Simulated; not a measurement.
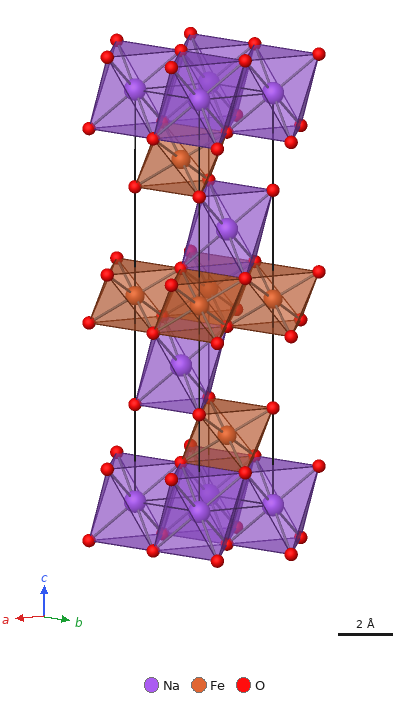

*The structure as given in the input (polyhedral view of the cell 3 times as large as that of the calculation, set on its symmetry axes, seen at an oblique angle; polyhedra are completed across the faces of the cell). An atom can appear more than once, as a periodic image.*

## Single-point calculation, with input and output: NaFeO$_{2}$

NaFeO$_{2}$ (R-3m, 4 atoms in the cell), computed with DFT, PBE, plane waves, PAW, Ueff = 4 eV on Fe d, spin-polarised.

The structure derives from an entry of the Crystallography Open Database.

### The program's output
```
Warning: where an SCF of this run starts from atoms to list the orders of its open shells, Fe (site 1, from 0) starts with 4.00 μB on its 3d shell, in the place of the 5.00 μB that the deck gives it: its open shells can hold no more by Hund's first rule. To start from spheres of the given moment, type scf.initial_density.shell_occupations: []
Warning: scf.convergence.dr2_threshold = 1e-6 eV is looser than this run's default, which is 1e-7 eV or tighter. The error in the forces grows as the threshold's square root, so leave the key out unless less accurate forces are enough
Warning: output.stress: scf.convergence.dr2_threshold = 1e-6 eV is looser than the 4e-10 eV advised for a printed stress (1e-10 eV for each atom of the cell: 4). What an SCF threshold leaves in a stress goes as its square root, and in the free energy as the threshold itself, and one threshold admits the most on a small cell: of the crystals measured, under no hybrid functional and no lock of the moments, on runs that ended without the residual-converged pass, on stresses that held no estimate of that error, the worst erred by over 100 MPa in a component at 1e-7 eV an atom and by under 5 at 1e-10. Set scf.convergence.dr2_threshold to 4e-10 eV or tighter. The threshold is an SCF's pass mark: one that does not reach it within its budget of iterations ends unconverged, or closes short of it on a stop that the run arms, and scf.convergence.dr2_threshold's page says what that costs each kind of run
basis.fft_grid_basis auto: the FFT boxes are laid along the combinations [[1, 0, -1], [0, 1, -1], [0, 0, 1]] of the cell's own vectors, 3.023, 3.023 and 5.578 Å long. The dense box has 24×24×40 points. Along the cell's own vectors, as sized, it would have 40×40×40, 2.78 times as many. Of the 12 symmetry operations that the crystal satisfies within crystal.symmetry.tolerance (time reversal apart; of a slab, those that keep its plane) the dense box along the cell's own vectors carries 12, and the one as laid loses 8 of those. basis.fft_grid_basis: typed keeps the cell's own vectors: state it where this run's energies or levels are differenced outside the engine with another run's, or held beside a run that keeps those vectors.
Na: projections on atomic orbitals take those of the free atom [He] 2s2 2p6 3s1, of charge +0.00 (hamiltonian.pseudopotentials.projection_atoms); the dataset's partial waves leave at most 1.8e-8 of an orbital's norm unspanned inside its sphere
Fe: projections on atomic orbitals take those of the free atom [Ne] 3s2 3p6 3d6 4s2, of charge +0.00 (hamiltonian.pseudopotentials.projection_atoms); the dataset's partial waves leave at most 1.1e-6 of an orbital's norm unspanned inside its sphere
O: projections on atomic orbitals take those of the free atom [He] 2s2 2p4, of charge +0.00 (hamiltonian.pseudopotentials.projection_atoms); the dataset's partial waves leave at most 1.9e-8 of an orbital's norm unspanned inside its sphere
Engine: dft, aarch64-unknown-linux-gnu
Pseudopotentials: kind: paw
Pseudopotential: Na, paw, valence charge 9, recommended cutoff 420 eV (normal), Na.paw
Pseudopotential: Fe, paw, valence charge 16, recommended cutoff 420 eV (normal), Fe.paw
Pseudopotential: O, paw, valence charge 6, recommended cutoff 420 eV (normal), O.paw
Functional definition: PBE
  parameter kappa = 0.804
  parameter beta = 0.06672455060314922
  exchange = pbe_x(kappa = kappa, mu = beta*pi^2/3)
  correlation = pbe_c(beta = beta)
Crystal: 4 atoms, lattice volume = 41.917 Å³
Basis set: ecut = 450 eV, 889 PW (Γ), FFT grids on a1−a3, a2−a3, a3, exchange–correlation on 48×48×80 points (8 copies of the dense FFT grid, shifted against one another)
Bands: 26, of which v1, the nominal top of the filled ones, is band 19 counted from 1 (18 counted from 0)
Symmetry: 12 space group operations
Space group: R-3m (ITA 166), of the structure as read, at distance tolerance 3.5e-5 Å
Magnetic group: BNS 166.97 (UNI 1327), of the structure as read, at distance tolerance 3.5e-5 Å
k-points: 116 of 1000
Non-local potential: Na, projectors of the file, l = 0: 3, l = 1: 2, l = 2: 1
Non-local potential: Fe, projectors of the file, l = 0: 3, l = 1: 2, l = 2: 3, l = 3: 1
Non-local potential: O, projectors of the file, l = 0: 2, l = 1: 2, l = 2: 1
PAW form: soft (Blöchl's): semilocal exchange-correlation on the pseudo side does not see the compensation charge
PAW one-centre angular grid: Na, 110 points (default); XC on 64 Gauss nodes
PAW one-centre angular grid: Fe, 590 points (default); XC on 64 Gauss nodes
PAW one-centre angular grid: O, 110 points (default); XC on 64 Gauss nodes
Initial density: superposition of atomic densities (chi_scale 0.1, normalization cell, long waves kept (reshape's long-wave potential 0.10 eV rms))
Starting moments: Σ|m| = 5 μB on 1 of 4 sites
Initial wavefunctions: pseudopotential atomic-orbital guess
Functional: x = pbe(κ = 0.804, μ = 0.2195149727645171), c = pbe(β = 0.06672455060314922)
SCF iter   1: F=—  HF=-7100.848117 eV  |F-HF|=—  |Δ(HF+E_count)|=         —  Δρ=4.73e-2 (↑3.74e-2 ↓4.73e-2)  dr2=2.24e0  dr2_m=1.76e-1  M=5.000 μB ∫|m|=5.000 μB  β_m=0.30  ethr=3.10e-3  ⟨swp⟩=5.3  Hψ=23334  notcnv=0
preconditioner: auto → none  [insulator: Δε(μ)=0.898 eV  Ē_g=18.427 eV  σ=0.050 eV  W_gap=1.00  n_scr=16 (ndim 8)  ℏωp=29.8 eV  f_vac=0.000  D(μ)=0.00/eV (n_scr^D=0)  ε∞_Penn≈3.6]
SCF iter   2: F=—  HF=-7100.476661 eV  |F-HF|=—  |Δ(HF+E_count)|=   3.71e-1  Δρ=3.52e-2 (↑2.27e-2 ↓3.52e-2)  dr2=4.97e-1  dr2_m=1.64e-1  M=5.000 μB ∫|m|=5.000 μB  β_m=0.30  ethr=3.10e-3  ⟨swp⟩=2.1  Hψ=12087  notcnv=0  defer=627
SCF iter   3: F=—  HF=-7100.557795 eV  |F-HF|=—  |Δ(HF+E_count)|=   8.11e-2  Δρ=1.87e-2 (↑1.87e-2 ↓1.62e-2)  dr2=9.33e-2  dr2_m=8.79e-2  M=5.000 μB ∫|m|=5.000 μB  β_m=0.30  ethr=1.34e-3  ⟨swp⟩=2.3  Hψ=9926  notcnv=0  defer=627
SCF iter   4: F=—  HF=-7100.655789 eV  |F-HF|=—  |Δ(HF+E_count)|=   9.80e-2  Δρ=1.84e-2 (↑1.19e-2 ↓1.84e-2)  dr2=3.03e-2  dr2_m=7.95e-2  M=5.000 μB ∫|m|=5.000 μB  β_m=0.30  ethr=2.52e-4  ⟨swp⟩=2.1  Hψ=8489  notcnv=0  defer=627
SCF iter   5: F=—  HF=-7100.714265 eV  |F-HF|=—  |Δ(HF+E_count)|=   5.85e-2  Δρ=1.14e-2 (↑1.02e-2 ↓1.14e-2)  dr2=2.69e-3  dr2_m=4.29e-2  M=5.000 μB ∫|m|=5.000 μB  β_m=0.30  ethr=8.19e-5  ⟨swp⟩=2.2  Hψ=9025  notcnv=0  defer=627
SCF iter   6: F=—  HF=-7100.742632 eV  |F-HF|=—  |Δ(HF+E_count)|=   2.84e-2  Δρ=8.34e-3 (↑8.30e-3 ↓8.34e-3)  dr2=2.24e-4  dr2_m=2.65e-2  M=5.000 μB ∫|m|=5.000 μB  β_m=0.30  ethr=7.26e-6  ⟨swp⟩=2.0  Hψ=10664  notcnv=0  defer=627
SCF iter   7: F=—  HF=-7100.757416 eV  |F-HF|=—  |Δ(HF+E_count)|=   1.48e-2  Δρ=7.12e-3 (↑6.44e-3 ↓7.12e-3)  dr2=4.07e-4  dr2_m=1.76e-2  M=5.000 μB ∫|m|=5.000 μB  β_m=0.30  ethr=6.04e-7  ⟨swp⟩=2.0  Hψ=10316  notcnv=0  defer=627
Mixer restart at iter 7: flushing history
spin-set hold released at iteration 7 (site moments contracting): the magnetisation degrees of freedom join the quasi-Newton model from the next iteration; the mixer history was flushed
SCF iter   8: F=—  HF=-7100.765917 eV  |F-HF|=—  |Δ(HF+E_count)|=   8.50e-3  Δρ=5.58e-3 (↑5.19e-3 ↓5.58e-3)  dr2=2.22e-4  dr2_m=1.11e-2  M=5.000 μB ∫|m|=5.000 μB  β_m=0.65  ethr=6.04e-7  ⟨swp⟩=2.0  Hψ=10424  notcnv=0  defer=627
SCF iter   9: F=—  HF=-7100.778132 eV  |F-HF|=—  |Δ(HF+E_count)|=   1.22e-2  Δρ=1.55e-3 (↑2.13e-4 ↓1.55e-3)  dr2=1.01e-3  dr2_m=2.47e-4  M=5.000 μB ∫|m|=5.001 μB  β_m=0.76  ethr=5.99e-7  ⟨swp⟩=2.9  Hψ=12199  notcnv=0  defer=630
SCF iter  10: F=—  HF=-7100.778702 eV  |F-HF|=—  |Δ(HF+E_count)|=   5.70e-4  Δρ=2.05e-3 (↑9.41e-4 ↓2.05e-3)  dr2=3.57e-3  dr2_m=1.37e-4  M=5.000 μB ∫|m|=5.001 μB  β_m=0.55  ethr=5.99e-7  ⟨swp⟩=2.6  Hψ=11047  notcnv=0  defer=630  recentre
SCF iter  11: F=—  HF=-7100.778058 eV  |F-HF|=—  |Δ(HF+E_count)|=   6.44e-4  Δρ=6.46e-5 (↑6.40e-5 ↓6.46e-5)  dr2=5.37e-7  dr2_m=1.34e-6  M=5.000 μB ∫|m|=5.001 μB  β_m=0.65  ethr=5.99e-7  ⟨swp⟩=2.0  Hψ=10425  notcnv=0  defer=630
iter 12 met the thresholds in force, and the SCF goes on: an eigenvalue changes by 1.36 meV, over its tolerance of 0.50 meV (output.eigenvalues, Limitations)
SCF iter  12: F=-7100.778059 eV  HF=-7100.778059 eV  |F-HF|=2.54e-9  |Δ(HF+E_count)|=   1.16e-6  Δρ=2.52e-5 (↑1.13e-5 ↓2.52e-5)  dr2=8.57e-8  dr2_m=1.21e-7  M=5.000 μB ∫|m|=5.001 μB  β_m=0.73  ethr=1.45e-9  ⟨swp⟩=4.0  Hψ=16642  notcnv=0
iter 13 met the thresholds in force, and the SCF goes on: an eigenvalue changes by 1.02 meV, over its tolerance of 0.50 meV (output.eigenvalues, Limitations)
SCF iter  13: F=-7100.778059 eV  HF=-7100.778059 eV  |F-HF|=8.51e-8  |Δ(HF+E_count)|=   1.18e-7  Δρ=1.56e-5 (↑1.56e-5 ↓3.20e-6)  dr2=1.01e-7  dr2_m=1.78e-8  M=5.000 μB ∫|m|=5.001 μB  β_m=1.00  ethr=2.32e-10  ⟨swp⟩=1.8  Hψ=16579  notcnv=0
Mixer restart at iter 13: flushing history
iter 14 met the thresholds in force, and the SCF goes on: an eigenvalue changes by 1.39 meV, over its tolerance of 0.50 meV (output.eigenvalues, Limitations)
SCF iter  14: F=-7100.778059 eV  HF=-7100.778059 eV  |F-HF|=2.30e-7  |Δ(HF+E_count)|=   6.28e-8  Δρ=1.44e-5 (↑1.44e-5 ↓1.40e-5)  dr2=2.55e-7  dr2_m=7.80e-10  M=5.000 μB ∫|m|=5.001 μB  β_m=1.00  ethr=2.32e-10  ⟨swp⟩=1.7  Hψ=17359  notcnv=0  κ⁻¹=1.0e0(r=1)
SCF iter  15: F=-7100.778059 eV  HF=-7100.778059 eV  |F-HF|=2.31e-9  |Δ(HF+E_count)|=   8.86e-8  Δρ=1.86e-6 (↑1.86e-6 ↓1.45e-6)  dr2=2.69e-9  dr2_m=3.28e-10  M=5.000 μB ∫|m|=5.001 μB  ethr=2.32e-10  ⟨swp⟩=2.0  Hψ=17730  notcnv=0
SCF 1 converged in 15 iterations: F = -7100.778059 eV  dr2 = 2.69e-9
  greatest PAW one-centre occupation: 1.002 electrons in one spin orbital (limit 2), on the Fe atom at site 1 (counted from 0), in its partial waves of l = 1
```

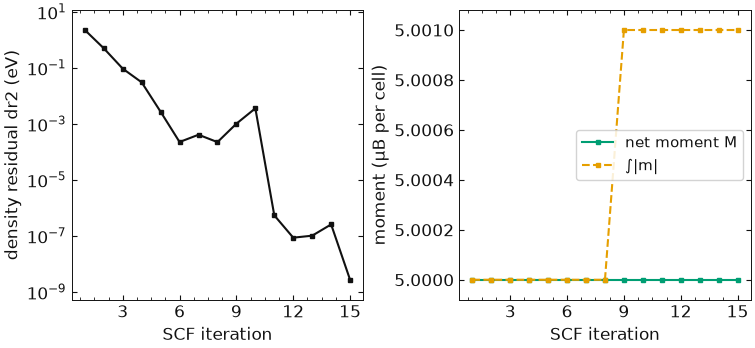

*Convergence of the self-consistent field: density residual dr2 and magnetic moment against the SCF iteration.*

The residual falls unevenly and jumps up by a factor of two or more 3 times on the way down. The net moment stays at 5.0 μB per cell.

```
SCF converged after 15 iterations
an eigenvalue changed by more than its tolerance at an iteration that met the thresholds in force, so the SCF went on 3 times, its first undamped step at iteration 13: the last check found none over its tolerance
Magnetization: 5.0000 μB (21.0000 up, 16.0000 down)
Absolute magnetization: 5.0012 μB (∫|ρ↑−ρ↓|, with the PAW one-centre terms)
Spin contamination: 0.0035 ħ² per cell (⟨S²⟩ above its minimum at these occupations)
Per-site moments (μB) at R_I (Å): [(0.00833734911412082, 0.9629528346143712), (3.949410627387415, 0.8505664545899538), (0.3251050516820916, 0.8505664545899543), (0.32510505168209125, 0.8505664545899538)]
Free energy (F): -7100.778059 eV
Harris-Foulkes:  -7100.778059 eV  (|F-HF|=2.31e-9)
Internal energy: -7100.778059 eV  (E = F + TS)
E sigma→0 (E₀):  -7100.778059 eV
Fermi energy:    9.794889 eV
--- Per-component energies (eV) ---
  E_band       = -532.111772
  E_kinetic    = 807.146126
  E_local      = -4452.897668  (includes V_loc(G=0)·N_el)
  E_nonlocal   = 437.708225
  E_hartree    = 1740.193439
  E_xc         = -302.595229
  E_vxc        = -387.703047  (∫ρ·V_xc dr)
  E_hubbard    = 1.316106  (on-site DFT+U / exact-exchange correction)
  E_vhub       = -9.036384  (the Hubbard potential's part of the band-sum identity)
  E_paw        = -1945.616100  (= ΣΔE_a)
  E_vpaw       = -407.721245  (= ΣTr[D̂ρ^β])
  E_aug_tail   = 0.004212  (compensation charges beyond the density's cutoff)
  E_ewald      = -3386.037169
  E_smearing   = -0.000000  (= −TS)
  E_closure    = 0.000000  (closes the sum)
  Σ components = -7100.778059   (vs F -7100.778059, Δ=0.00e0)
--- Forces (eV/Å), atoms counted from 1 ---
  atom   1  Na    -0.00000000     0.00000000     0.00000000
  atom   2  Fe    -0.00000000    -0.00000000    -0.00000000
  atom   3  O     -0.00000000    -0.00000000    -0.00021980
  atom   4  O      0.00000000     0.00000000     0.00021980
  max |Σ_I F_I| component: 1.45e-19 eV/Å
--- Stress (GPa, compression-positive) ---
        6.898196       0.000000       0.000000
        0.000000       6.898196      -0.000000
        0.000000      -0.000000       6.878121
  P = ⅓ Tr σ = 6.8915 GPa (68.915 kbar)
Occupation matrices written to [file]
```

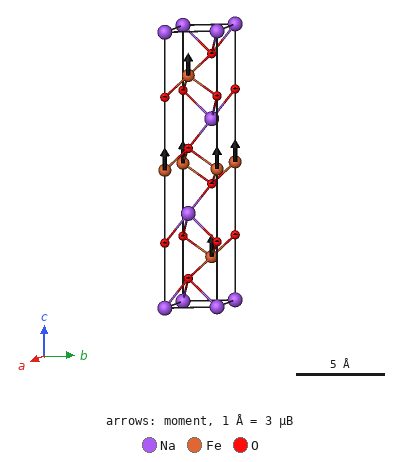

*Magnetic moments of the sites as black arrows (ball-and-stick view of the cell 3 times as large as that of the calculation, set on its symmetry axes, seen slightly off an axis); small moments hardly show. The run is collinear, so the axis drawn is arbitrary.*

Site moments: Fe2 (3.95 μB); O3, O4 (0.33 μB). They are counted near the atoms and needn't add up to the moment of the cell. Atoms are counted from 1 in the order of the input.

The run was set up as follows.

### Input file
```yaml
crystal:
  lattice:
    - [1.511279312142, 0.8725375177026, 5.297939403667]
    - [-1.511279312142, 0.8725375177026, 5.297939403667]
    - [6.855819051943e-34, -1.745075035355, 5.297939403676]
  atoms:
    - { symbol: Na, position: [2.177376717756e-19, 2.177376717756e-19, 2.177376717714e-19] }
    - { symbol: Fe, position: [0.5, 0.5, 0.5], spin: 5.0 }
    - { symbol: O, position: [0.2357749851572, 0.2357749851572, 0.2357749851572] }
    - { symbol: O, position: [0.7642250148428, 0.7642250148428, 0.7642250148428] }
basis:
  ecutwfc: "450 eV"
  ecutrho_ratio: 4
kpoints:
  mp_grid: { grid: [10, 10, 10] }
hamiltonian:
  xc: pbe
  hubbard: { sites: [{ species: Fe, l: d, u_eff: 4.0 }] }
scf:
  occupations: { method: gaussian, width: 0.05 }
  convergence: { dr2_threshold: 1.0e-06 }
output:
  forces: true
  stress: true
magnetization:
  spin_polarized: true
```

Launched with:
```bash
dft run input.yaml --threads 4 --pin off --max-ram 8192MiB --backend cpu --events-out ev --progress --plain --runs-dir out
```

### Summary

```csv
quantity,value
outcome,converged
space group (tolerance 0.01 Å),R-3m (166)
electrons treated,37
free energy,−7100.7781 eV
Fermi energy,9.795 eV
net moment of the cell,5.00 μB
integrated absolute moment,5.00 μB
pressure,6.89 GPa
largest force (length of the vector),under 0.001 eV/Å
hardware,"4 threads of Arm Neoverse V1, 24 GiB of memory available, shared host"
wall time,10 s (CPU time 36 s)
peak memory,0.59 GiB
```

### Notes

Settings chosen away from the usual ones: scf.convergence.dr2_threshold = 1e-06, basis.ecutwfc = "450 eV". Warnings of the run: the SCF threshold is loose for the printed forces; the SCF threshold is looser than advised for the printed stress. The cell is under a pressure of 6.9 GPa at this level, so it is not at its equilibrium volume.
